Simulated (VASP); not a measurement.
# ZnCu: X-ray absorption with a core hole

What does the core hole do to the absorption edge in ZnCu? The cell has space group Pm-3m. The start is a cell from a database of measured crystal structures.

Program: VASP 6.6.1. Level of theory: PBE; plane waves and PAW (Zn, Zn, Cu), in the first sound run; inputs show where later runs differ. Results are calculated unless marked as measured.

## Step 1: The structure

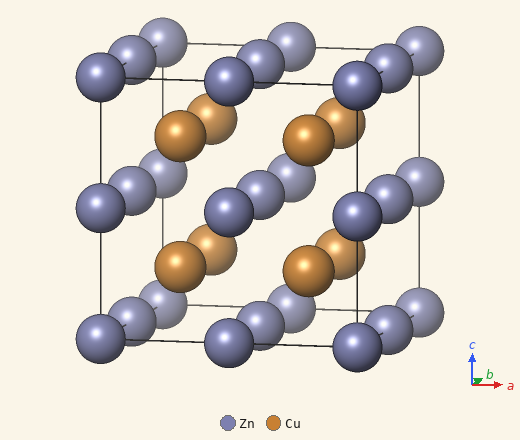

The cell as given, slightly off an axis (zinc blue, copper orange). Some periodic images of atoms are drawn too.

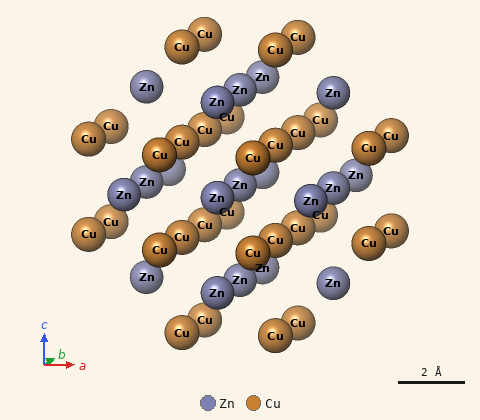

The atoms within 5 Å of the centre.

Coordinates:

```
Zn Cu
1.0
     5.89000    0.00000    0.00000
     0.00000    5.89000    0.00000
     0.00000    0.00000    5.89000
Zn Cu
8 8
Direct
  0.25000 0.25000 0.25000
  0.25000 0.25000 0.75000
  0.25000 0.75000 0.25000
  0.25000 0.75000 0.75000
  0.75000 0.25000 0.25000
  0.75000 0.25000 0.75000
  0.75000 0.75000 0.25000
  0.75000 0.75000 0.75000
  0.00000 0.00000 0.00000
  0.00000 0.00000 0.50000
  0.00000 0.50000 0.00000
  0.00000 0.50000 0.50000
  0.50000 0.00000 0.00000
  0.50000 0.00000 0.50000
  0.50000 0.50000 0.00000
  0.50000 0.50000 0.50000
```

## Step 2: Supercell without a hole

The cell without a hole gives, with ICORELEVEL = 1, the Kohn-Sham core levels of the initial state. It is a supercell, which puts a hole 5.9 Å from its nearest image.

File INCAR:

```
SYSTEM = ZnCu
PREC = Accurate
ENCUT = 400
EDIFF = 1E-05
NELM = 100
ISMEAR = 0
SIGMA = 0.05
LREAL = .FALSE.
ALGO = Normal
GGA = PE
NBANDS = 114
LASPH = .TRUE.
LWAVE = .FALSE.
LCHARG = .FALSE.
KPAR = 2
NCORE = 4
ICORELEVEL = 1
```

File POSCAR:

```
ZnCu
1.0
    5.8900000000      0.0000000000      0.0000000000
    0.0000000000      5.8900000000      0.0000000000
    0.0000000000      0.0000000000      5.8900000000
Zn Zn Cu
1 7 8
Direct
    0.2500000000      0.2500000000      0.2500000000
    0.2500000000      0.2500000000      0.7500000000
    0.2500000000      0.7500000000      0.2500000000
    0.2500000000      0.7500000000      0.7500000000
    0.7500000000      0.2500000000      0.2500000000
    0.7500000000      0.2500000000      0.7500000000
    0.7500000000      0.7500000000      0.2500000000
    0.7500000000      0.7500000000      0.7500000000
    0.0000000000      0.0000000000      0.0000000000
    0.0000000000      0.0000000000      0.5000000000
    0.0000000000      0.5000000000      0.0000000000
    0.0000000000      0.5000000000      0.5000000000
    0.5000000000      0.0000000000      0.0000000000
    0.5000000000      0.0000000000      0.5000000000
    0.5000000000      0.5000000000      0.0000000000
    0.5000000000      0.5000000000      0.5000000000
```

File KPOINTS:

```
Automatic mesh
0
Gamma
3 3 3
0 0 0
```

Potentials, in the order of the species: Zn, Zn and Cu (PBE family, release 64).

Run with:

```bash
$ mpirun -np 8 vasp_std
```

Output:

```text
[banner, memory and clock lines left out]
running    8 mpi-ranks, on    1 nodes
 distrk:  each k-point on    4 cores,    2 groups
 distr:  one band on    4 cores,    1 groups

 POSCAR found type information on POSCAR ZnZnCu
 POSCAR found :  3 types and      16 ions
 LDA part: xc-table for (Slater+PW92), standard interpolation
 POSCAR, INCAR and KPOINTS ok, starting setup
 FFT: planning ... GRIDC
 FFT: planning ... GRID_SOFT
 FFT: planning ... GRID
 WAVECAR not read
 entering main loop
       N       E                     dE             d eps       ncg     rms          rms(c)
DAV:   1     0.163588192930E+04    0.16359E+04   -0.65836E+04   912   0.232E+03
DAV:   2     0.243152962455E+03   -0.13927E+04   -0.13400E+04   912   0.535E+02
DAV:   3    -0.339857087099E+02   -0.27714E+03   -0.26091E+03   912   0.240E+02
DAV:   4    -0.481211473208E+02   -0.14135E+02   -0.13916E+02  1022   0.701E+01
DAV:   5    -0.483651726332E+02   -0.24403E+00   -0.24353E+00  1064   0.943E+00    0.274E+01
DAV:   6    -0.469184509403E+02    0.14467E+01   -0.10199E+02  1160   0.115E+02    0.172E+01
DAV:   7    -0.393191974964E+02    0.75993E+01   -0.28487E+01  1078   0.118E+02    0.708E+00
DAV:   8    -0.394887924976E+02   -0.16960E+00   -0.31086E+00  1144   0.989E+00    0.439E+00
DAV:   9    -0.393986142959E+02    0.90178E-01   -0.18340E-01  1166   0.436E+00    0.546E-01
DAV:  10    -0.393976178922E+02    0.99640E-03   -0.20217E-02  1312   0.140E+00    0.251E-01
DAV:  11    -0.393970448802E+02    0.57301E-03   -0.49135E-03  1048   0.870E-01    0.555E-02
DAV:  12    -0.393970574102E+02   -0.12530E-04   -0.35202E-04  1200   0.145E-01    0.399E-02
DAV:  13    -0.393970605628E+02   -0.31525E-05   -0.62856E-05   912   0.622E-02
   1 F= -.39397061E+02 E0= -.39389626E+02  d E =-.148700E-01
```

It took 24 s on 8 MPI ranks of AMD EPYC 7R43, shared host; peak memory 1.1 GiB.

The logs omit lines about the potential files and the build; timing stands in the text.

Parts of OUTCAR (step 2):

```text
ion  position               nearest neighbor table
   1  0.250  0.250  0.250-   9 2.55  10 2.55  11 2.55  12 2.55  13 2.55  14 2.55  15 2.55  16 2.55
                             5 2.94   2 2.94   3 2.94   2 2.94   3 2.94   5 2.94
   2  0.250  0.250  0.750-   9 2.55  10 2.55  11 2.55  12 2.55  13 2.55  14 2.55  15 2.55  16 2.55
                             6 2.94   1 2.94   4 2.94   1 2.94   4 2.94   6 2.94
   3  0.250  0.750  0.250-   9 2.55  10 2.55  11 2.55  12 2.55  13 2.55  14 2.55  15 2.55  16 2.55
                             7 2.94   1 2.94   4 2.94   4 2.94   1 2.94   7 2.94
   4  0.250  0.750  0.750-   9 2.55  10 2.55  11 2.55  12 2.55  13 2.55  14 2.55  15 2.55  16 2.55
                             8 2.94   2 2.94   3 2.94   3 2.94   2 2.94   8 2.94
   5  0.750  0.250  0.250-   9 2.55  10 2.55  11 2.55  12 2.55  13 2.55  14 2.55  15 2.55  16 2.55
                             7 2.94   1 2.94   6 2.94   6 2.94   7 2.94   1 2.94
   6  0.750  0.250  0.750-   9 2.55  10 2.55  11 2.55  12 2.55  13 2.55  14 2.55  15 2.55  16 2.55
                             8 2.94   2 2.94   5 2.94   5 2.94   8 2.94   2 2.94
   7  0.750  0.750  0.250-   9 2.55  10 2.55  11 2.55  12 2.55  13 2.55  14 2.55  15 2.55  16 2.55
                             8 2.94   3 2.94   5 2.94   8 2.94   5 2.94   3 2.94
   8  0.750  0.750  0.750-   9 2.55  10 2.55  11 2.55  12 2.55  13 2.55  14 2.55  15 2.55  16 2.55
                             7 2.94   4 2.94   6 2.94   7 2.94   6 2.94   4 2.94
   9  0.000  0.000  0.000-   1 2.55   2 2.55   3 2.55   4 2.55   5 2.55   6 2.55   7 2.55   8 2.55

  LATTYP: Found a simple cubic cell.
 ALAT       =     5.8900000000

 Subroutine GETGRP returns: Found 48 space group operations
 (whereof  6 operations were pure point group operations)

The static configuration has the point symmetry C_3v.
 The point group associated with its full space group is O_h .

 Found      4 irreducible k-points:

   k-points           NKPTS =      4   k-points in BZ     NKDIM =      4   number of bands    NBANDS=    114

   dimension x,y,z NGX =    40 NGY =   40 NGZ =   40
   dimension x,y,z NGXF=    80 NGYF=   80 NGZF=   80

   ENCUT  =  400.0 eV  29.40 Ry    5.42 a.u.   9.61  9.61  9.61*2*pi/ulx,y,z

   NELECT =     184.0000    total number of electrons

 k-points in reciprocal lattice and weights: Automatic mesh
   0.00000000  0.00000000  0.00000000       0.037
   0.33333333  0.00000000  0.00000000       0.222
   0.33333333  0.33333333  0.00000000       0.444
   0.33333333  0.33333333  0.33333333       0.296

 the core state eigenenergies are
   1-  1s  -9516.3507  2s  -1149.9127  2p   -995.5656  3s   -120.8049  3p    -74.9574

   2-  1s  -9516.3499  2s  -1149.9120  2p   -995.5649  3s   -120.8045  3p    -74.9570

   3-  1s  -9516.3499  2s  -1149.9120  2p   -995.5649  3s   -120.8045  3p    -74.9570

   4-  1s  -9516.3508  2s  -1149.9129  2p   -995.5658  3s   -120.8049  3p    -74.9574

   5-  1s  -9516.3499  2s  -1149.9120  2p   -995.5649  3s   -120.8045  3p    -74.9570

   6-  1s  -9516.3508  2s  -1149.9129  2p   -995.5658  3s   -120.8049  3p    -74.9574

   7-  1s  -9516.3508  2s  -1149.9129  2p   -995.5658  3s   -120.8049  3p    -74.9574

   8-  1s  -9516.3504  2s  -1149.9124  2p   -995.5653  3s   -120.8047  3p    -74.9572

   9-  1s  -8843.6859  2s  -1055.9796  2p   -910.4439  3s   -107.5530  3p    -64.9188

  10-  1s  -8843.6859  2s  -1055.9796  2p   -910.4439  3s   -107.5530  3p    -64.9188

  11-  1s  -8843.6859  2s  -1055.9796  2p   -910.4439  3s   -107.5530  3p    -64.9188

  12-  1s  -8843.6859  2s  -1055.9796  2p   -910.4439  3s   -107.5530  3p    -64.9188

  13-  1s  -8843.6859  2s  -1055.9796  2p   -910.4439  3s   -107.5530  3p    -64.9188

  14-  1s  -8843.6859  2s  -1055.9796  2p   -910.4439  3s   -107.5530  3p    -64.9188

  15-  1s  -8843.6859  2s  -1055.9796  2p   -910.4439  3s   -107.5530  3p    -64.9188

  16-  1s  -8843.6859  2s  -1055.9796  2p   -910.4439  3s   -107.5530  3p    -64.9188

 E-fermi :   5.5047

 k-point     1 :       0.0000    0.0000    0.0000
  band No.  band energies     occupation
    ...
     89       3.6541      2.00000
     90       3.6541      2.00000
     91       3.6541      2.00000
     92       3.6541      2.00000
     93       3.6541      2.00000
     94       7.2938      0.00000
     95       7.2939      0.00000
     96       7.2939      0.00000
     97       7.6436      0.00000
     98       7.6436      0.00000
    ...

 k-point     2 :       0.3333    0.0000    0.0000
  band No.  band energies     occupation
    ...
     89       3.6095      2.00000
     90       3.6095      2.00000
     91       4.7930      2.00000
     92       4.8973      2.00000
     93       4.8973      2.00000
     94       7.1129      0.00000
     95       7.1129      0.00000
     96       7.4568      0.00000
     97       7.8608      0.00000
     98       8.1065      0.00000
    ...

 k-point     3 :       0.3333    0.3333    0.0000
  band No.  band energies     occupation
    ...
     90       4.1004      2.00000
     91       5.2121      2.00000
     92       5.2121      2.00000
     93       5.4386      1.93823
     94       5.4528      1.85750
     95       5.5363      0.37094
     96       7.8397      0.00000
     97       8.8497      0.00000
     98       9.4980      0.00000
     99       9.5692      0.00000
    ...

  Total        4.0253401      4.0253401      4.0253401      0.0000000      0.0000000      0.0000000
  in kB       31.5622005     31.5622005     31.5622005      0.0000000      0.0000000      0.0000000
  external PRESSURE =      31.5622005 kB  Pullay stress =       0.0000000 kB

  energy-cutoff  :      400.00
  volume of cell :      204.34
      direct lattice vectors                 reciprocal lattice vectors
     5.890000000  0.000000000  0.000000000     0.169779287  0.000000000  0.000000000
     0.000000000  5.890000000  0.000000000     0.000000000  0.169779287  0.000000000
     0.000000000  0.000000000  5.890000000     0.000000000  0.000000000  0.169779287

 POSITION                                       TOTAL-FORCE (eV/Angst)
 -----------------------------------------------------------------------------------
      1.47250      1.47250      1.47250        -0.000000      0.000000     -0.000000
      1.47250      1.47250      4.41750         0.000000      0.000000     -0.000000
      1.47250      4.41750      1.47250         0.000000      0.000000     -0.000000
      1.47250      4.41750      4.41750        -0.000000      0.000000     -0.000000
      4.41750      1.47250      1.47250        -0.000000      0.000000      0.000000
      4.41750      1.47250      4.41750         0.000000      0.000000     -0.000000
      4.41750      4.41750      1.47250        -0.000000      0.000000     -0.000000
      4.41750      4.41750      4.41750        -0.000000      0.000000     -0.000000
      0.00000      0.00000      0.00000        -0.000007     -0.000007     -0.000007
      0.00000      0.00000      2.94500        -0.000007     -0.000007      0.000007
      0.00000      2.94500      0.00000        -0.000007      0.000007     -0.000007
      0.00000      2.94500      2.94500        -0.000007      0.000007      0.000007
      2.94500      0.00000      0.00000         0.000007     -0.000007     -0.000007
      2.94500      0.00000      2.94500         0.000007     -0.000007      0.000007
      2.94500      2.94500      0.00000         0.000007      0.000007     -0.000007
      2.94500      2.94500      2.94500         0.000007      0.000007      0.000007
 -----------------------------------------------------------------------------------
    total drift:                               -0.000000      0.000000      0.000000

  FREE ENERGIE OF THE ION-ELECTRON SYSTEM (eV)
  ---------------------------------------------------
  free  energy   TOTEN  =       -39.3970605628 eV

  energy  without entropy=      -39.3821905784  energy(sigma->0) =      -39.38962557

[... 1 further part left out ...]
```

The k-mesh is coarse for a metal. These are scalar-relativistic Kohn-Sham levels of the ground state, with no core hole, so they are not binding energies.

This step gave:

- free energy (TOTEN): -39.40 eV
- energy at zero smearing: -39.39 eV
- Fermi energy: 5.505 eV
- pressure: 3.156 GPa

The two shallowest core shells, for the first atom of each element alone. Core levels, by row:

| atom | shell | level below the Fermi level (eV) |
| --- | --- | --- |
| Zn1 | 3s | 126.3 |
| Zn1 | 3p | 80.46 |
| Cu9 | 3s | 113.1 |
| Cu9 | 3p | 70.42 |

(Part 1 of 2 ends here.)

[Lines on the potential files, build, host, timing and source positions are cut from VASP's logs without a mark.]

[Logs are printed without paths, hosts, clocks, repeated set-up lines and the standing remarks that a program may print on its own settings, such as how far it seeks lower states.]

[Hosts, paths, dates, database ids (printed as entryN), source tags and the programs' standing remarks are cut or masked in the printed files.]
